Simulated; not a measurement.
# ZnCu: vibrational heat capacity

ZnCu, cubic, space group Pm3̄m (No. 221); a = 2.908 Å. The phonons behind the curve were computed with PBEsol by density-functional perturbation theory on 4 × 4 × 4 wavevectors (a plane-wave cutoff of 420 eV and 16 × 16 × 16 k-points), at the computed lattice constants.

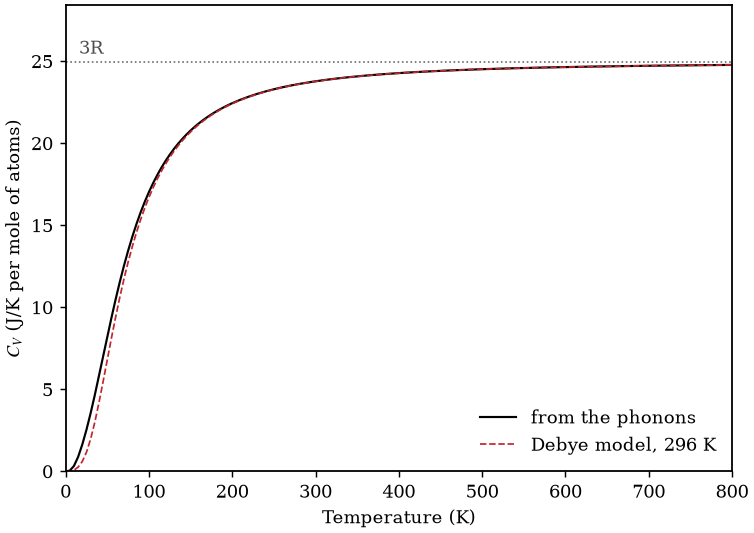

At 300 K the heat capacity is 23.8 J/K per mole of atoms, 95 % of the classical 3R = 24.9. It passes half of the classical value at 70 K. The highest phonon frequency is 236 cm⁻¹, which corresponds to 340 K: far below that temperature the stiffest modes are hardly excited. The dashed line is a Debye model with 296 K, taken from the second moment of the spectrum. It departs most near 35 K, where it is 1.7 J/K lower than the sum over the computed modes. The calculation is harmonic and at constant volume, so a measured heat capacity at constant pressure lies somewhat higher at high temperature.

Run time: 14 min on 4 threads of Arm Neoverse N1, shared host (DFPT phonons, PBEsol, ZnCu, 2 atoms, k-mesh 16×16×16, cutoff 420 eV, q-mesh 4×4×4).
